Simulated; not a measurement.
**Ta$_{6}$H: single-point calculation**

Ta$_{6}$H (slab, 7 atoms in the cell), computed with DFT, PBEsol, plane waves, PAW, no spin polarisation.

The structure derives from an entry of the Crystallography Open Database. Figures and captions count atoms from 1; the log counts them from 0 in places.

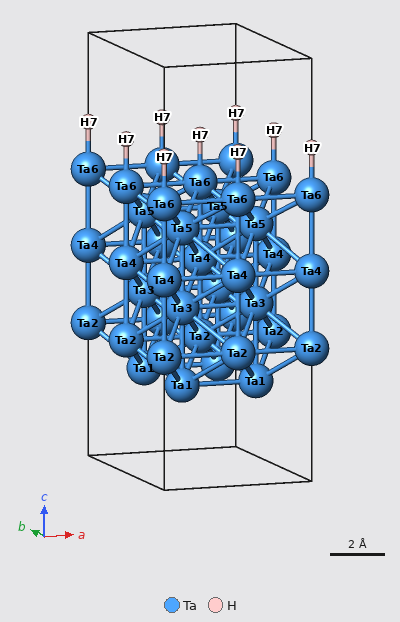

*The structure as given in the input (ball-and-stick view of the 2 × 2 repeat of the cell, with the vacuum cut short, seen slightly off an axis; atoms are numbered from 1 in the order of the input).*

Near neighbours in the crystal (not all of them lie inside the picture): Ta has 7 Ta at 2.95 Å; Ta has 11 Ta at 2.89 to 3.04 Å; Ta has 12 Ta at 2.91 to 3.04 Å; Ta has 1 H at 1.80 Å and 7 Ta at 2.89 to 2.95 Å; H has 1 Ta at 1.80 Å.

## Input file
```yaml
crystal:
  lattice:
    - [2.9525883356, 0.0, 0.0]
    - [0.0, 4.1755904683, 0.0]
    - [0.0, 0.0, 26.381470839]
  atoms:
    - { symbol: Ta, position: [0.5, 0.5, 0.322195834] }
    - { symbol: Ta, position: [0.0, 0.0, 0.3781553435] }
    - { symbol: Ta, position: [0.5, 0.5, 0.434114853] }
    - { symbol: Ta, position: [0.0, 0.0, 0.4900811534] }
    - { symbol: Ta, position: [0.5, 0.5, 0.5492728565] }
    - { symbol: Ta, position: [0.0, 0.0, 0.6002749253] }
    - { symbol: H, position: [0.0, 0.0, 0.668595548] }
basis:
  ecutwfc: "300 eV"
kpoints:
  mp_grid: { grid: [10, 7, 1] }
hamiltonian:
  xc: pbesol
scf:
  occupations: { method: gaussian, width: 0.1 }
output:
  forces: true
  eigenvalues: true
efield:
  axis: 3
  dipole_correction: true
  ramp_width: 0.04
```

Run on 4 threads of Intel Xeon @ 2.50GHz (Skylake/Cascade Lake), 189 GiB of memory available, shared host.

Command:
```bash
dft run input.yaml --threads 4 --pin off --max-ram 10240MiB --backend cpu --events-out ev --progress --plain --runs-dir out
```

## Output
```
Warning: basis.ecutwfc = 300 eV is below the records' recommended 420 eV, and the density's cutoff is lower with it unless basis.ecutrho_ratio is high enough to keep the records' density cutoff: compare with a run at a higher cutoff
Engine: dft, x86_64-unknown-linux-gnu
Pseudopotentials: kind: paw
Pseudopotential: Ta, paw, valence charge 13, recommended cutoff 420 eV (normal), Ta.paw
Pseudopotential: H, paw, valence charge 1, recommended cutoff 420 eV (normal), H.paw
Functional definition: PBEsol
  exchange = pbesol_x
  correlation = pbesol_c
Crystal: 7 atoms, lattice volume = 325.252 Å³
Basis set: ecut = 300 eV, 3825 PW (Γ), exchange–correlation on 36×48×300 points (8 copies of the dense FFT grid, shifted against one another)
Bands: 48, of which v1, the nominal top of the filled ones, is band 40 counted from 1 (39 counted from 0)
Symmetry: 4 space group operations
Space group: Pmm2 (ITA 25), of the structure as read, at distance tolerance 6.9e-5 Å
k-points: 24 of 70
Non-local potential: Ta, projectors of the file, l = 0: 3, l = 1: 2, l = 2: 2, l = 3: 1
Non-local potential: H, projectors of the file, l = 0: 2, l = 1: 1
PAW form: soft (Blöchl's): semilocal exchange-correlation on the pseudo side does not see the compensation charge
PAW frozen core: Ta, regenerated for the run's functional, and the local potential with it (the file was generated under x = pbe(κ = 0.804, μ = 0.2195149727645171), c = pbe(β = 0.06672455060314922))
PAW one-centre angular grid: Ta, 590 points (default); XC on 64 Gauss nodes
PAW one-centre angular grid: H, 110 points (default); XC on 64 Gauss nodes
Initial density: superposition of atomic densities (neutral atoms: chi_scale 0, normalization atom), corrected by the library's trained network
Initial wavefunctions: pseudopotential atomic-orbital guess
Functional: x = pbesol(κ = 0.804, μ = 0.12345679012345678), c = pbesol(β = 0.046)
SCF iter   1: F=—  HF=-58848.645792 eV  |F-HF|=—  |Δ(HF+E_count)|=         —  Δρ=4.62e-3  dr2=2.52e-1  ethr=1.77e-3  p=-0.118 e·Å  D=-6.58e-2 V/Å  ΔV_dip=1.74 eV  dr2_dipole=9.53e-2  V_vac-E_F(+/−)=5.95/4.22 eV  ⟨swp⟩=9.1  Hψ=5431  notcnv=0
efield: sawtooth ramp at fractional position 0.9754 (placed from the atoms, in the widest stretch of the axis that holds none; the zero of the levels goes with the place), width 0.0400; the density the first Hamiltonian is built on has a dipole p = -0.118 e·Å; the dipole correction subtracts the counter field D = -6.58e-2 V/Å, which shifts the + side's vacuum level by +1.74 eV against the − side's; the planar-averaged density in the ramp window peaks in size at 3.0e-5 e/Å³
preconditioner: auto → LDOS  [metal: Δε(μ)=0.018 eV  Ē_g=3.450 eV  σ=0.100 eV  W_gap=0.10  n_scr=50 (ndim 8)  ℏωp=11.5 eV  f_vac=0.561  D(μ)=8.71/eV (n_scr^D=54)  β→1.0]
SCF iter   2: F=—  HF=-58848.627385 eV  |F-HF|=—  |Δ(HF+E_count)|=   1.84e-2  Δρ=1.40e-3  dr2=1.63e-2  ethr=3.19e-4  p=-0.164 e·Å  D=-9.12e-2 V/Å  ΔV_dip=2.41 eV  dr2_dipole=1.65e-3  V_vac-E_F(+/−)=6.29/3.88 eV  ⟨swp⟩=2.0  Hψ=1641  notcnv=0  defer=18
SCF iter   3: F=—  HF=-58848.627872 eV  |F-HF|=—  |Δ(HF+E_count)|=   4.87e-4  Δρ=5.14e-4  dr2=3.76e-3  ethr=2.06e-5  p=-0.163 e·Å  D=-9.06e-2 V/Å  ΔV_dip=2.39 eV  dr2_dipole=9.70e-4  V_vac-E_F(+/−)=6.31/3.91 eV  ⟨swp⟩=2.4  Hψ=1965  notcnv=0  defer=18
SCF iter   4: F=—  HF=-58848.627447 eV  |F-HF|=—  |Δ(HF+E_count)|=   4.25e-4  Δρ=1.63e-4  dr2=2.00e-4  ethr=4.76e-6  p=-0.166 e·Å  D=-9.25e-2 V/Å  ΔV_dip=2.44 eV  dr2_dipole=3.48e-5  V_vac-E_F(+/−)=6.31/3.87 eV  ⟨swp⟩=2.3  Hψ=1627  notcnv=0  defer=18
SCF iter   5: F=—  HF=-58848.627462 eV  |F-HF|=—  |Δ(HF+E_count)|=   1.55e-5  Δρ=7.21e-5  dr2=4.50e-5  ethr=2.53e-7  p=-0.168 e·Å  D=-9.34e-2 V/Å  ΔV_dip=2.46 eV  dr2_dipole=1.43e-6  V_vac-E_F(+/−)=6.32/3.85 eV  ⟨swp⟩=2.8  Hψ=1972  notcnv=0  defer=18
SCF iter   6: F=—  HF=-58848.627736 eV  |F-HF|=—  |Δ(HF+E_count)|=   2.74e-4  Δρ=1.91e-5  dr2=4.88e-6  ethr=5.70e-8  p=-0.169 e·Å  D=-9.39e-2 V/Å  ΔV_dip=2.48 eV  dr2_dipole=5.68e-8  V_vac-E_F(+/−)=6.32/3.84 eV  ⟨swp⟩=2.2  Hψ=1586  notcnv=0  defer=14
SCF iter   7: F=—  HF=-58848.627737 eV  |F-HF|=—  |Δ(HF+E_count)|=   1.33e-6  Δρ=5.92e-6  dr2=4.04e-7  ethr=6.17e-9  p=-0.169 e·Å  D=-9.40e-2 V/Å  ΔV_dip=2.48 eV  dr2_dipole=2.50e-10  V_vac-E_F(+/−)=6.32/3.84 eV  ⟨swp⟩=2.1  Hψ=1465  notcnv=0  defer=14
SCF iter   8: F=-58848.627738 eV  HF=-58848.627737 eV  |F-HF|=1.06e-7  |Δ(HF+E_count)|=   2.04e-7  Δρ=1.97e-6  dr2=3.72e-8  ethr=1.27e-10  p=-0.169 e·Å  D=-9.41e-2 V/Å  ΔV_dip=2.48 eV  dr2_dipole=4.39e-10  V_vac-E_F(+/−)=6.32/3.84 eV  ⟨swp⟩=14.5  Hψ=5513  notcnv=0
SCF 1 converged in 8 iterations: F = -58848.627738 eV  dr2 = 3.72e-8
  greatest PAW one-centre occupation: 0.999 electrons in one spin orbital (limit 2), on the Ta atom at site 5 (counted from 0), in its partial waves of l = 0
```

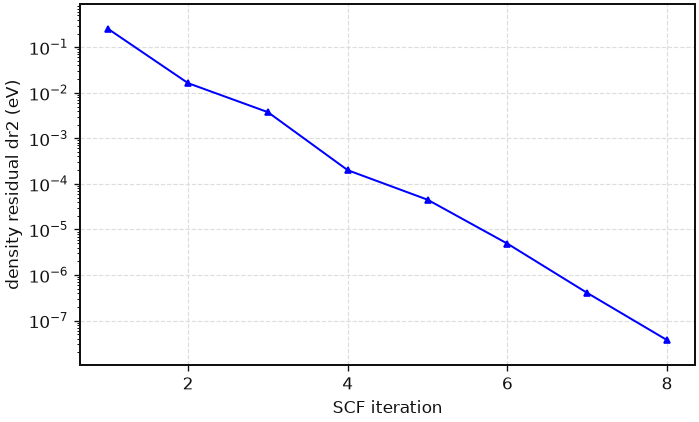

*Convergence of the self-consistent field: density residual dr2 against the SCF iteration.*

The residual falls at every step.

```
SCF converged after 8 iterations
Free energy (F): -58848.627738 eV
Harris-Foulkes:  -58848.627737 eV  (|F-HF|=1.06e-7)
Internal energy: -58848.580832 eV  (E = F + TS)
E sigma→0 (E₀):  -58848.604285 eV
Entropy (-TS):   -0.046906 eV (-6.701 meV/atom)
Fermi energy:    2.996507 eV
Dipole field:    D = -0.094067 V/Å  (p = -0.169081 e·Å, saw-weighted, corrected)
Work function:   Φ+ = 6.3190 eV   Φ− = 3.8374 eV
Levels:          The Fermi level and band energies are counted from a zero that moves with the ramp; work functions are not
--- Per-component energies (eV) ---
  E_band       = -1869.826602
  E_kinetic    = 2195.693258
  E_local      = -90592.837977  (includes V_loc(G=0)·N_el)
  E_nonlocal   = 104.083608
  E_hartree    = 44169.892250
  E_xc         = -1302.165804
  E_vxc        = -1223.074100  (∫ρ·V_xc dr)
  E_paw        = -49632.881789  (= ΣΔE_a)
  E_vpaw       = -687.500435  (= ΣTr[D̂ρ^β])
  E_aug_tail   = 0.003222  (compensation charges beyond the density's cutoff)
  E_efield     = 0.007952  (sawtooth field / dipole correction)
  E_vefield    = -5.950987  (∫n·V_field dr)
  E_ewald      = 36208.342570
  E_core_change = 1.281879  (= ΣΔE_core)
  E_smearing   = -0.046906  (= −TS)
  E_closure    = 0.000000  (closes the sum)
  Σ components = -58848.627738   (vs F -58848.627738, Δ=0.00e0)
--- Forces (eV/Å), atoms counted from 1 ---
  atom   1  Ta     0.00000000     0.00000000     1.38253179
  atom   2  Ta    -0.00000000     0.00000000    -1.57623696
  atom   3  Ta    -0.00000000     0.00000000     0.18267724
  atom   4  Ta     0.00000000    -0.00000000     0.01019849
  atom   5  Ta    -0.00000000     0.00000000    -0.00360152
  atom   6  Ta     0.00000000     0.00000000    -0.00528486
  atom   7  H      0.00000000    -0.00000000     0.00961682
  max |Σ_I F_I| component: 9.90e-5 eV/Å
--- Band table (eV; the first three rows and the last of 24) ---
  k-point 0: bands = ["-64.9580", "-64.5784", "-64.5431", "-64.4868", "-64.4365", "-64.3693", "-31.6171", "-31.6097", "-31.4482", "-31.2802", "-31.2624", "-31.1718", "-31.0728", "-31.0012", "-30.9728", "-30.9460", "-30.8961", "-30.8280", "-30.6998", "-30.6732", "-30.6545", "-30.5731", "-30.5487", "-30.4898", "-4.7306", "-3.3622", "-1.6217", "-1.1480", "-0.2919", "-0.2064", "0.0150", "0.5940", "0.9226", "1.4141", "1.9438", "2.1486", "2.6760", "2.7940", "3.0595", "3.0616", "3.6621", "3.8447", "3.8981", "3.9961", "4.3047", "4.9371", "5.1393", "5.4419"]
  k-point 1: bands = ["-64.9575", "-64.5761", "-64.5397", "-64.4862", "-64.4403", "-64.3722", "-31.6672", "-31.5551", "-31.4460", "-31.4020", "-31.2402", "-31.1164", "-31.0668", "-31.0225", "-30.9810", "-30.8833", "-30.8543", "-30.8187", "-30.7364", "-30.6744", "-30.6266", "-30.5856", "-30.5755", "-30.5048", "-4.4696", "-3.1782", "-1.6100", "-1.0729", "-0.3953", "-0.2726", "-0.0094", "0.5679", "0.9706", "1.5831", "2.1590", "2.2246", "2.7193", "2.8943", "3.0204", "3.4542", "3.5861", "3.7482", "3.8763", "3.9079", "4.0137", "4.4344", "4.9918", "5.5450"]
  k-point 2: bands = ["-64.9564", "-64.5707", "-64.5309", "-64.4840", "-64.4510", "-64.3789", "-31.7114", "-31.5508", "-31.4720", "-31.4023", "-31.3079", "-31.1300", "-31.0533", "-30.9901", "-30.8978", "-30.8518", "-30.7935", "-30.7903", "-30.7409", "-30.6767", "-30.6408", "-30.6204", "-30.6097", "-30.5425", "-3.7306", "-2.6714", "-1.5805", "-1.0478", "-0.8091", "-0.5795", "0.2592", "0.6515", "1.3152", "1.9556", "2.1779", "2.4203", "2.7187", "3.0157", "3.1308", "3.4613", "3.6522", "3.7146", "3.8347", "3.8658", "4.0258", "4.0958", "4.6492", "4.8064"]
  k-point 23: bands = ["-64.9225", "-64.5320", "-64.4870", "-64.4396", "-64.4370", "-64.3515", "-31.7224", "-31.6319", "-31.5683", "-31.5297", "-31.5259", "-31.4060", "-31.3747", "-31.1977", "-31.1512", "-30.9987", "-30.9742", "-30.9539", "-30.8360", "-30.8027", "-30.7717", "-30.7569", "-30.7078", "-30.6765", "-1.2652", "-1.1546", "-0.1069", "0.0265", "0.4043", "0.4092", "1.1927", "1.3834", "1.5058", "1.5267", "1.7266", "2.3762", "2.4024", "2.6201", "2.7835", "3.0093", "3.0836", "3.5833", "3.7908", "4.6115", "4.6990", "4.8747", "5.1491", "5.1801"]
```

## Results in brief

- outcome: converged
- electrons treated: 79
- free energy: −58848.6277 eV
- Fermi energy: 2.997 eV
- gap on the k-point mesh: none (metallic)
- largest force (length of the vector): 1.576 eV/Å
- wall time: 11 s (CPU time 34 s)
- peak memory: 0.58 GiB

## Notes

Settings chosen away from the usual ones: basis.ecutwfc set to 300 eV (from 420). These settings are looser than, or depart from, a standard set-up, so the numbers are not reference values for this system. The program warns: the cutoff is below the recommended one. Spin–orbit coupling is left out, which matters for Ta.
